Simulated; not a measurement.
# MgO (Fm-3m), small polaron or free hole, part 2 of 2

Question: is an added hole in MgO (Fm-3m) a free carrier or a small polaron? The trial puts it on one O atom. The model is a cell of 128 host atoms; several levels of theory are compared, with their cost.

Plane-wave PAW DFT, PBE0 form with 0.31 exact exchange; relaxation of all atoms of a supercell at fixed charge in a uniform background.

So far: Set-up; Relaxation with the hole, PBE0 (α = 0.31).

In doubt: the hybrid run may have settled on a false gap or state (step 2), so the values of those runs are not to be relied on.

### 2. Relaxation with the hole, PBE0 (α = 0.31) (continued)

The steps of the relaxation:

```csv
step,energy less that of the first step (eV),largest force component (eV/Å)
1,0.0000,2.8953
2,-1.0253,1.4001
3,-1.4702,0.2471
4,-1.5514,0.1312
5,-1.5598,0.0294
6,-1.5598,0.0294
```

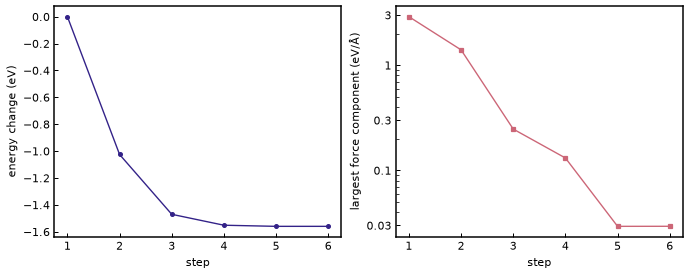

Energy and largest force along the relaxation.

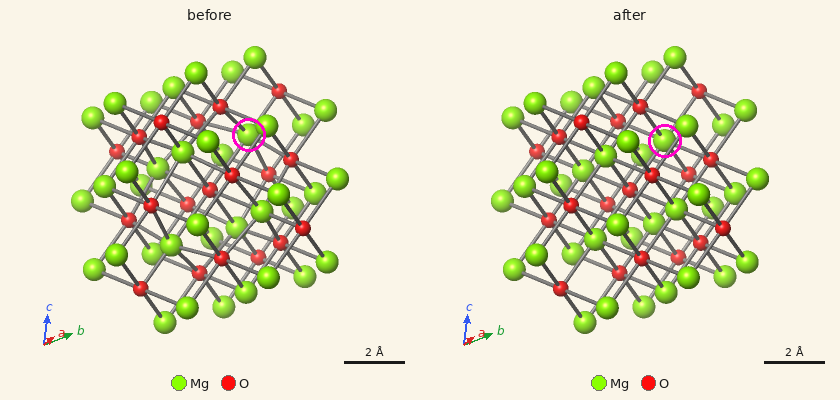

Before and after: the atoms that start within 5 Å of the centre. Mg61, which moves most, is ringed if it is among them.

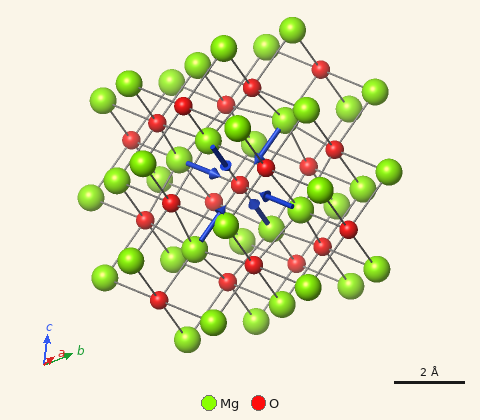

Displacements in the relaxation from the typed sites near the centre, exaggerated, the mean shift taken out; the longest in the cell stands for 0.25 Å.

The atoms that moved most (Å, from the sites as typed, ahead of the random displacement, the mean shift of all atoms taken out):

```csv
atom,dx,dy,dz,length
Mg61,-0.250,-0.001,-0.001,0.250
Mg91,-0.001,-0.001,-0.249,0.249
Mg59,0.001,0.249,0.001,0.249
Mg83,0.249,0.001,0.001,0.249
Mg85,-0.001,-0.249,-0.001,0.249
Mg53,0.001,0.001,0.249,0.249
```

The moves above count from the input, in which the atoms at the trial site were already displaced.

Neighbours of the ideal centre at the end:

```csv
atom,distance (Å)
O52,0.004
Mg61,2.105
Mg91,2.107
Mg85,2.108
Mg59,2.108
Mg53,2.109
Mg83,2.110
O60,2.977
O54,2.978
O28,2.978
O22,2.979
O84,2.979
O58,2.980
O46,2.980
O20,2.981
O82,2.981
```

The sizes of the moments in the atoms' spheres add to about 1.1 μB, shared by more than 30 atoms in effect: the carrier has spread out.

### 3. The states that it is compared with

Its energy has a meaning only beside the cell without the carrier and the carrier left in the undistorted cell, under the same functional.

Times on 1 × NVIDIA H100 80GB HBM3 with 10 threads of AMD EPYC 7R13 (Zen 3), shared host:

```csv
charge,start,kind,largest moment on one atom (μB),time
0,ideal sites,relaxation,-,9.3 s
+1,ideal sites,"single point, state in doubt",0.02,20 s
```

### 4. States in the gap, PBE0 (α = 0.31)

A single point on the relaxed atoms asks for the levels and how far each is spread.

File qp1_M1_trap.hyb/input.yaml:

```yaml
crystal:
  checkpoint: "../qp1_M1_trap.hrelax.run"
  host: checkpoint
total_charge: 1
basis:
  ecutwfc: 420
  xc_grid: 2
hamiltonian:
  xc: { preset: pbe0, exx: 0.31 }
kpoints:
  mp_grid: { grid: [1, 1, 1] }
magnetization:
  spin_polarized: true
  initial_magnetization: 1
  spin_locking: { lock_magnetization: hard }
scf:
  occupations: { method: fixed }
  max_iter: 100
output:
  forces: true
  charged_corrections:
    epsilon: 3.23
    static_epsilon: 10.09
    defect_position: [0.375, 0.625, 0.375]
  eigenvalues: true
  eigenstates: { localisation: true }
  populations: true
  efg: {}
  write_density: true
  write_potential: true
  volumetric_format: npy
checkpoint:
  read: "../qp1_M1_trap.hrelax.run"
  write: "../qp1_M1_trap.hyb.run"
  compress: false
  write_wavefunctions: true
  write_every: 100000
```

Run with:

```bash
> dft run input.yaml --threads 10 --pin off --max-ram 65945MiB --backend cuda --events-out ev --progress --plain --runs-dir out
```

Numbers of over 12 decimals in the logs are rounded to 6 here.

Log:

```text
[...]
crystal.checkpoint: the structure is that of <dir>, a `relax` run, at its step 6: its result, under {"exchange":"pbe","correlation":"pbe","exx":{"coeff":0.31,"omega":null}} at a charge of 1 e; 128 atoms read, 1 with a starting moment; [...]
[...]
GPU FFT provider: cuFFT
GPU libraries: cuBLAS 13.8.2, cuFFT 12.4.0, cuSOLVER 12.3.4
Crystal: 128 atoms, lattice volume = 1197.351 Å³
Basis set: ecut = 420 eV, 23409 PW (Γ), exchange–correlation on 160×160×160 points (8 copies of the dense FFT grid, shifted against one another)
Bands: 640, of which v1, the nominal top of the filled ones, is band 512 counted from 1 (511 counted from 0)
Symmetry: 1 space group operations
[...]
k-points: 1
[...]
Stability of the state it starts from, as read at its close in the collinear treatment: not read, because the functional holds exact exchange (a hybrid, or Hartree-Fock), whose exchange loop this test does not read (fock_operator); its run was given moments
[...]
GPU buffer pool allocated for 512000 grid points (all kernels)
[...]
Frozen-core exchange: fock
[...]
SCF iter   2: F=-159668.392795 eV  HF=-159668.392795 eV  |F-HF|=6.69e-10  |Δ(HF+E_count)|=   8.12e-9  Δρ=1.44e-6 (↑7.16e-7 ↓1.44e-6)  dr2=1.04e-8  dr2_m=9.49e-9  M=1.000 μB ∫|m|=1.317 μB  ethr=2.27e-11 (applied; sched 1.00e-12)  ⟨swp⟩=6.0  Hψ=2857  notcnv=0  defer=2
SCF 1 converged in 2 iterations: F = -159668.392795 eV  dr2 = 1.04e-8
[...]
hybrid outer 1: dexx = +1.835e-8 eV, tail = 4.39e-8 eV
[...]
atom  59  Mg V_zz =    +0.022281   η = 0.3281   by run symmetry: allowed
[...]
atom  60  O  V_zz =    +0.635413   η = 0.0169   by run symmetry: allowed
[...]
atom  61  Mg V_zz =    +0.021851   η = 0.1959   by run symmetry: allowed
[...]
atom  83  Mg V_zz =    +0.020595   η = 0.1289   by run symmetry: allowed
[...]
atom  85  Mg V_zz =    +0.020837   η = 0.0356   by run symmetry: allowed
[...]
atom  91  Mg V_zz =    +0.021683   η = 0.1467   by run symmetry: allowed
[...]
--- Charged-cell corrections in eV (Makov–Payne, q = +1.000 e, ε = 3.230 of the electrons, 10.090 with the ions) ---
[...]
E_corr1          = +0.606297  (monopole, q²α_M/2εL)
  F Makov-Payne    = n/a  (the rows are of the electrons' constant alone; dft place-levels tells what screens the charge)
[...]
--- Band table (eV) ---
[...]
--- Löwdin populations: 128 sites ---
  site symbol       q [e]    m [muB]
     0     Mg      8.4327    -0.0013
     1      O      7.4134     0.0160
  [... 25 atoms left out ...]
    27      O      7.4123     0.0178
  [... 23 atoms left out ...]
    51      O      7.4115     0.0190
    52     Mg      8.4327    -0.0014
    53      O      7.4123     0.0176
  [... 4 atoms left out ...]
    58     Mg      8.4327    -0.0014
    59      O      7.4124     0.0175
    60     Mg      8.4328    -0.0013
  [... 21 atoms left out ...]
    82     Mg      8.4327    -0.0014
  [... 1 atom left out ...]
    84     Mg      8.4328    -0.0013
  [... 5 atoms left out ...]
    90     Mg      8.4328    -0.0013
  [... 37 atoms left out ...]
  spilling = 0.008723 (of n_electrons = 1023.000000)
[key lines of the parts left out:]
Magnetization: 1.0000 μB (512.0000 up, 511.0000 down)
Free energy (F): -159668.393010 eV
Fermi energy:    6.048663 (↑ 6.033169, ↓ 6.048663) eV
```

Elapsed: 5.2 min, on 1 × NVIDIA H100 80GB HBM3 with 10 threads of AMD EPYC 7R13 (Zen 3), shared host; peak memory 2.7 GiB.

Reading the cycles: dr2 is the Hartree energy of the density residual (eV), the measure of convergence; HF is the Harris–Foulkes estimate of the energy, which meets the free energy F at convergence.

States next to the filling edge at the first k-point, on the run's own zero (eigenstates.tsv). The participation number counts the atoms that a state is spread over, of 128; bands count from 0.

```csv
spin,band,energy (eV),occupation,participation,largest share on,share
down,505,5.830,1.00,42.5,O124,0.04
down,506,5.830,1.00,41.2,O38,0.04
down,507,5.832,1.00,38.8,O20,0.05
down,508,5.833,1.00,43.3,O92,0.03
down,509,6.049,1.00,71.7,O44,0.02
down,510,6.049,1.00,71.7,O52,0.02
down,511,7.101,0.00,71.3,O20,0.02
down,512,13.921,0.00,128.0,Mg103,0.01
down,513,16.392,0.00,107.8,O30,0.02
down,514,16.392,0.00,98.1,Mg13,0.02
down,515,16.392,0.00,122.5,Mg101,0.01
up,506,5.658,1.00,47.5,O14,0.04
up,507,5.658,1.00,45.3,O8,0.04
up,508,5.659,1.00,37.5,O52,0.04
up,509,5.990,1.00,71.7,O34,0.02
up,510,6.033,1.00,71.7,O44,0.02
up,511,6.033,1.00,71.7,O50,0.02
up,512,13.919,0.00,128.0,Mg103,0.01
up,513,16.383,0.00,112.7,O102,0.01
up,514,16.384,0.00,112.7,O30,0.01
up,515,16.388,0.00,99.8,O30,0.02
up,516,16.388,0.00,102.2,O100,0.02
```

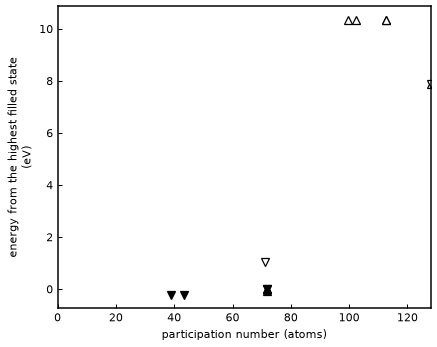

States next to the filling edge at the first k-point: energy against spread. Filled marks are occupied, open marks empty; triangles up and down are the spins.

Under PBE0 form with 0.31 exact exchange at the zone centre alone, the highest filled state is spin down, spread over 72 of 128 atoms, and the lowest empty one, 1.05 eV above it, is spin down, spread over 71 of 128 atoms.

Valence electrons by atom (Löwdin), nearest atoms first, with the excess over far atoms of the same element, which can also hold differences between inequivalent host sites (the log counts sites from 0):

```csv
atom,distance from the centre (Å),electrons,excess
O52,0.00,7.411,-0.001
Mg61,2.10,8.433,0.000
Mg91,2.11,8.433,0.000
Mg85,2.11,8.433,0.000
Mg59,2.11,8.433,0.000
Mg53,2.11,8.433,0.000
Mg83,2.11,8.433,0.000
O60,2.98,7.412,0.000
```

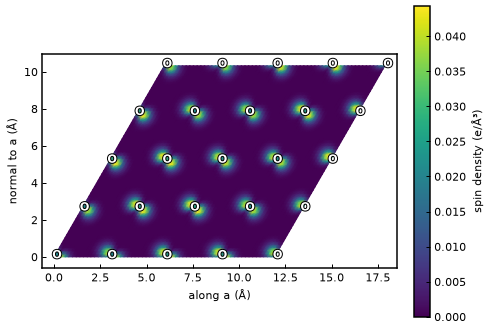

Spin density in the ac plane at fractional y = 0.625, through the centre, with atoms of O within 0.45 Å of it.

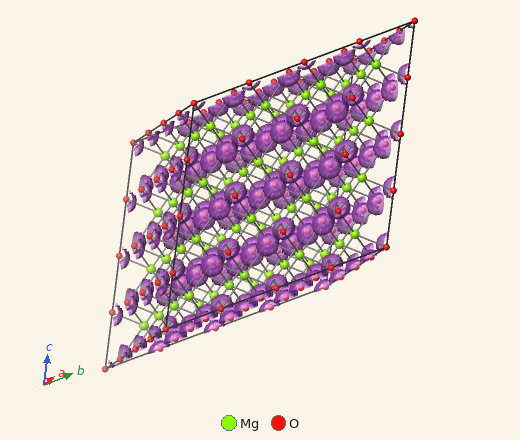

Surface of spin density = 0.0039 e/Å³, which holds about 70 % of the integral of its size. Bonds to atoms that aren't drawn are left out.

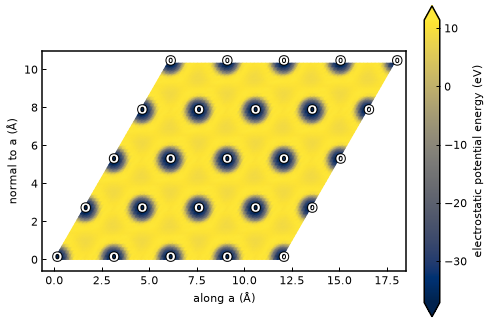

Electrostatic potential energy in the ac plane at fractional y = 0.625, through the centre, with atoms of O within 0.45 Å of it. With pseudopotentials it is smooth inside the atoms' cores, unlike the true potential.

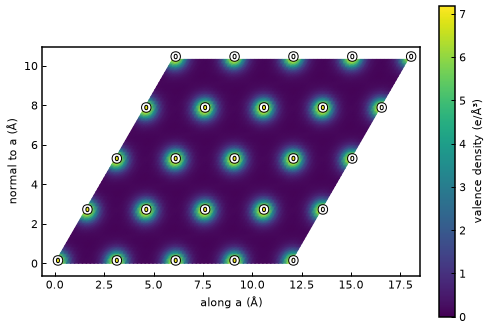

Valence density in the ac plane at fractional y = 0.625, through the centre, with atoms of O within 0.45 Å of it. It is the smooth field of the valence electrons, not physical close to the nuclei.

Uncorrected and at zero smearing, the relaxed cell lies 0.34 eV below the carrier in the undistorted cell.

No level is given here: the program refused to align this charged cell with the host.

### 5. Relaxing again with PBEsol

As a control, the same structure relaxes without exact exchange or U. The start is the structure of PBE0 (α = 0.31), where the carrier had already spread, so this step is a weak test of trapping.

File qp1_M1_trap.semirelax/input.yaml:

```yaml
crystal:
  checkpoint: "../qp1_M1_trap.hrelax.run"
  host: checkpoint
total_charge: 1
basis:
  ecutwfc: 420
  xc_grid: 2
hamiltonian:
  xc: pbesol
kpoints:
  mp_grid: { grid: [1, 1, 1] }
magnetization:
  spin_polarized: true
  initial_magnetization: 1
  spin_locking: { lock_magnetization: hard }
scf:
  occupations: { method: fermi_dirac, width: 0.01 }
  max_iter: 100
output:
  forces: true
  charged_corrections:
    epsilon: 3.23
    static_epsilon: 10.09
    defect_position: [0.375, 0.625, 0.375]
relax:
  f_tol: 0.02
  max_steps: 60
  escape_saddle: false
checkpoint:
  read: "../qp1_M1_trap.hrelax.run"
  write: "../qp1_M1_trap.semirelax.run"
  compress: false
  write_wavefunctions: true
  write_every: 100000
```

Wall time 4.3 s (1 × NVIDIA H100 80GB HBM3 with 10 threads); peak memory 2.3 GiB; 10 s of CPU time.

The relaxation took 2 steps and gained 0.00 eV.

From the single point at the end of this step. The sizes of the moments in the atoms' spheres add to about 1.0 μB, shared by more than 30 atoms in effect: the carrier has spread out.

No level is given here: the program refused to align this charged cell with the host.

### 6. All levels of theory side by side

```csv
level of theory,atoms,atoms that share the moment,localised,time for the trial state
PBE0 (α = 0.31) †,relaxed,more than 30,no,7.6 min
PBEsol,relaxed,more than 30,no,13 s
```

† Here the hybrid relaxation or its single point carries a warning about the state that it reached (a narrow gap in its semilocal warm-up or between frontier levels), so a lower state with the carrier may exist.

### 7. Outcome

```json
{
 "carrier localised (PBEsol)": "no",
 "state found, lowest state in doubt (PBE0 (α = 0.31))": "spread out"
}
```

In words: With PBE0 (α = 0.31) the hole did not stay localised from this start: it is shared by more than 30 of the 128 atoms in effect. The hybrid relaxation or its single point carries a warning about the state that it reached (a narrow gap in its semilocal warm-up or between frontier levels), so a lower state with the carrier may exist; the numbers describe the state found. It spreads at every relaxed level of theory in the table. Semilocal functionals favour spread carriers, so their answer alone decides nothing. The point with the carrier in the undistorted cell ran without the search for lower states. One trial site was relaxed, so another site or form can lie lower. Limits: sampling at the zone centre alone can move energies of charged and open-shell states by tenths of an eV or more in cells of this size.

[Logs are printed without paths, hosts, clocks, repeated set-up lines and the standing remarks that a program may print on its own settings, such as how far it seeks lower states.]

[Hosts, paths, dates, database ids (printed as entryN), source tags and the programs' standing remarks are cut or masked in the printed files.]

[For some hosts the program warned that the k-mesh of the response run may be too coarse for force constants and the static dielectric constant; such warnings are not shown here.]
